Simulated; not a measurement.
# O_i in LiTaO₃ by PBEsol and r²SCAN

An O interstitial, placed in a void with 5 neighbours (O_i) in LiTaO₃ (R3c), in a supercell of 80 atoms, run with PBEsol and with r²SCAN, both on PBEsol geometries, the first with 2 × 2 × 2 k-points, the second with 1 × 1 × 1 k-points. Chemical potentials are those of the pure elements in each functional. For O this is the O-rich limit, where the defect costs the least; other conditions shift all charge states alike. Each panel has its own valence edge at zero. The table lists the levels that lie inside the gap in both.

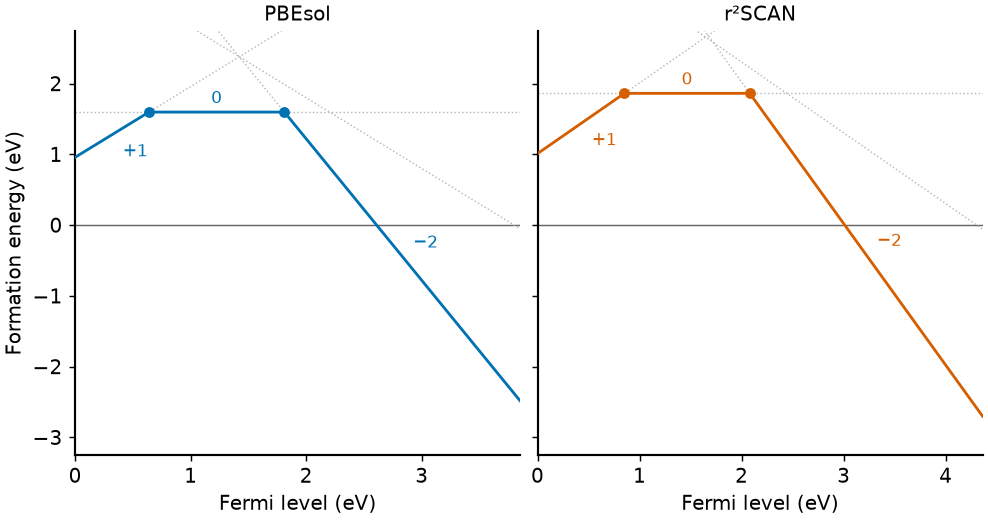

| level above the valence edge (eV) | PBEsol | r²SCAN |
| --- | --- | --- |
| ε(+1/0) | 0.64 | 0.85 |
| ε(0/−2) | 1.81 | 2.08 |
| gap | 3.85 | 4.36 |

The gap opens from 3.85 eV in PBEsol to 4.36 eV in r²SCAN. Through the gap the lowest state goes +1 → 0 → −2 in both. Of the levels inside both gaps, counted from each one's valence edge, ε(0/−2) moves the most, up by 0.27 eV. Under these conditions the neutral defect costs 1.60 eV in PBEsol and 1.86 eV in r²SCAN. The k-points differ too, so differences of a tenth of an eV needn't come from the functional. Charge states from +1 to −2 were run. Only this site was run; in some charge states another one may be lower. Where a line runs below zero the crystal would take up the defect until the Fermi level has moved. Dotted lines continue the other charge states.

Unless a measurement is named, the values are calculated.

Measured cost of this study's runs, whether or not they are used above, all on 4 threads of Arm Neoverse V2, shared host:

| run | level | formula | atoms | charge | k-mesh | cutoff | runs | wall time |
| --- | --- | --- | --- | --- | --- | --- | --- | --- |
| relaxation of atoms | PBEsol | Li16Ta16O49 | 81 | -2 to 0 | 1×1×1 | 420 eV | 2 | 5.1 to 6.1 min each |
| relaxation of atoms | PBEsol, spin-polarised | Li16Ta16O49 | 81 | -2 to +1 | 1×1×1 | 420 eV | 4 | 4.7 to 14 min each |
| relaxation of atoms | PBEsol | LiTaO3 | 80 | 0 | 1×1×1 | 420 eV | 1 | 69 s |
| SCF and bands | PBEsol | LiTaO3 | 10 | 0 | 7×7×7 | 420 eV | 2 | 21 s each |
| SCF, from a saved state | PBEsol | Li16Ta16O49 | 81 | -2 to 0 | 2×2×2 | 420 eV | 6 | 87 s to 2 min each |
| SCF and fields at the nuclei, from a saved state | PBEsol, spin-polarised | Li16Ta16O49 | 81 | -2 to +1 | 2×2×2 | 420 eV | 4 | 3.4 to 5.3 min each |
| SCF | PBEsol | LiTaO3 | 80 | 0 | 2×2×2 | 420 eV | 1 | 55 s |
| place-levels (post-processing) | PBEsol | Li16Ta16O49 | 81 | 0 | – | – | 1 | 0.67 s |
| SCF | r2SCAN | Li16Ta16O49 | 81 | -2 to 0 | 1×1×1 | 500 eV | 2 | 41 to 44 s each |
| SCF and fields at the nuclei | r2SCAN, spin-polarised | Li16Ta16O49 | 81 | -2 to +1 | 1×1×1 | 500 eV | 4 | 2 to 2.1 min each |
| SCF and bands | r2SCAN | LiTaO3 | 10 | 0 | 2×2×2 | 500 eV | 1 | 22 s |
| place-levels (post-processing) | r2SCAN | Li16Ta16O49 | 81 | 0 | – | – | 1 | 0.38 s |

Each time is that of one step. Some steps read the files of earlier runs, which need not all be listed here.
